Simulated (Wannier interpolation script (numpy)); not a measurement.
# Spin Hall conductivity of BiSb by two programs

BiSb in the trigonal space group R3m; a = 4.453 Å and c = 11.925 Å. The same cell went through two programs with PBE and spin–orbit coupling: the unnamed code with PAW potentials and a cutoff of 420 eV, Quantum ESPRESSO with norm-conserving potentials and 925 eV; the first has Fermi–Dirac smearing of 0.05 eV, the second Methfessel–Paxton smearing of 0.14 eV. Both sets of Wannier functions (4 × 4 × 4 k-points) were summed by one script, so the plot compares the states and their Wannier functions, not the sum. In σ^z_xy the upper letter is the direction of the spin, the lower ones those of current and field. The unit, (ħ/e) S/cm, gives half the numbers of ħ/2e. Here x lies along a and z along c.

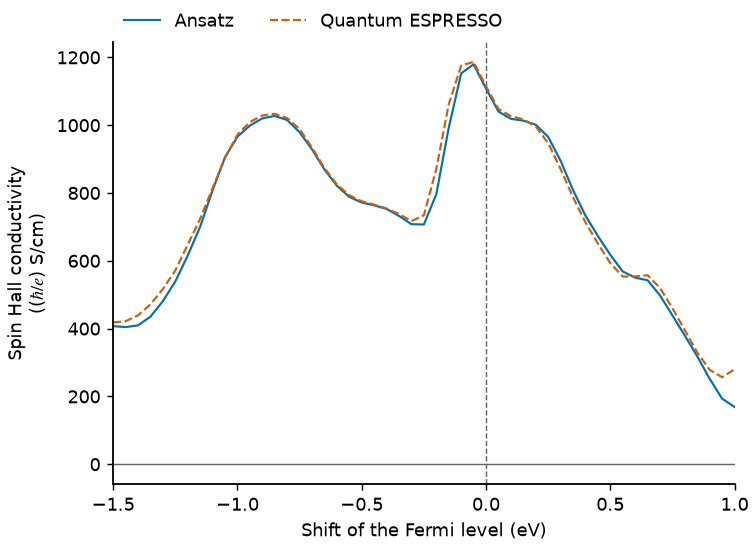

At the Fermi level the spin Hall conductivity σ^z_xy is 1110 with the unnamed code and 1120 (ħ/e) S/cm with Quantum ESPRESSO. Over the range shown the curves lie at most 111 (ħ/e) S/cm apart, at +1.00 eV, or 9 % of the largest value. What impurities add to the effect isn't part of this sum. The structure is taken as given: this run doesn't tell whether it is the form that the compound takes at room conditions.

Unless a measurement is named, the values are calculated.

Wall times in the study that this comes from, which may hold more runs than are used here (PBE, spin-orbit, BiSb, 2 atoms), on shared hosts:

| program | run | k-mesh | cutoff | hardware | wall time |
| --- | --- | --- | --- | --- | --- |
| Wannier interpolation script | sums over meshes up to 84×84×84 | 4×4×4 | 420 eV | 2 threads of Arm Neoverse V2 | 27 s |
| Quantum ESPRESSO's pw.x | SCF | 6×6×6 | 925.2 eV | 2 MPI ranks of Arm Neoverse V2 | 84 s |
| Quantum ESPRESSO's pw.x | states at fixed density | 4×4×4 | 925.2 eV | 2 MPI ranks of Arm Neoverse V2 | 3.4 min |
| Wannier interpolation script | sums over meshes up to 84×84×84 | 4×4×4 | 925.2 eV | 2 threads of Arm Neoverse V2 | 33 s |

Each time is that of one step. Some steps read the files of earlier runs, which need not all be listed here.
